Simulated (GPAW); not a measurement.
# The Ti K absorption edge of BaTiO₃: what the core hole does

BaTiO₃, tetragonal, space group P4mm (No. 99), with a = 4.000 Å and c = 4.018 Å. The absorbing Ti atom has six O at 1.89 to 2.13 Å as nearest neighbours. The Ti K edge was computed with LDA+U in GPAW, from dipole transitions into the empty bands. The lines are broadened by a Gaussian of 0.94 eV full width that widens to 3.5 eV at 25 eV.

Both curves are for the same site and scaled to the same mean over the first 20 eV, so a change of the whole doesn't show. Each counts energy from its own lowest empty level, which the hole pulls down as well. On this axis features above it can thus move up, and out of the first few eV.

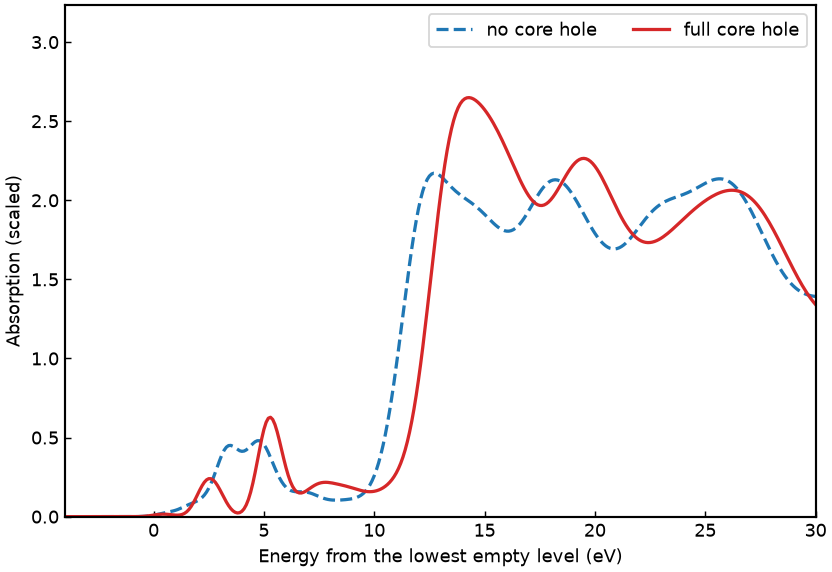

With the hole, the first 6 eV of the scaled curve hold 25 % less weight than without it. Point by point the curves differ by up to 42 % of the greatest height. A strong maximum moves from 12.7 to 14.3 eV. Quadrupole transitions into the 3d states, which add to the pre-edge, are left out. Only 5.7 Å part a hole from its images, so a larger cell could change the shape somewhat.

Measured cost of the runs behind these results (GPAW, LDA+U, BaTiO3, cutoff 500 eV), all on 4 MPI ranks of Intel Xeon Platinum 8488C (Sapphire Rapids), shared host:

| run | atoms | k-mesh | spectrum's k-mesh | empty bands | core hole | wall time |
| --- | --- | --- | --- | --- | --- | --- |
| SCF | 5 | 6×6×6 | – | – | – | 12 s |
| core-level spectrum | 5 | 6×6×6 | 6×6×6 | 47 | – | 22 s |
| core-level spectrum | 10 | 5×5×5 | 6×6×6 | 90 | FCH | 95 s |
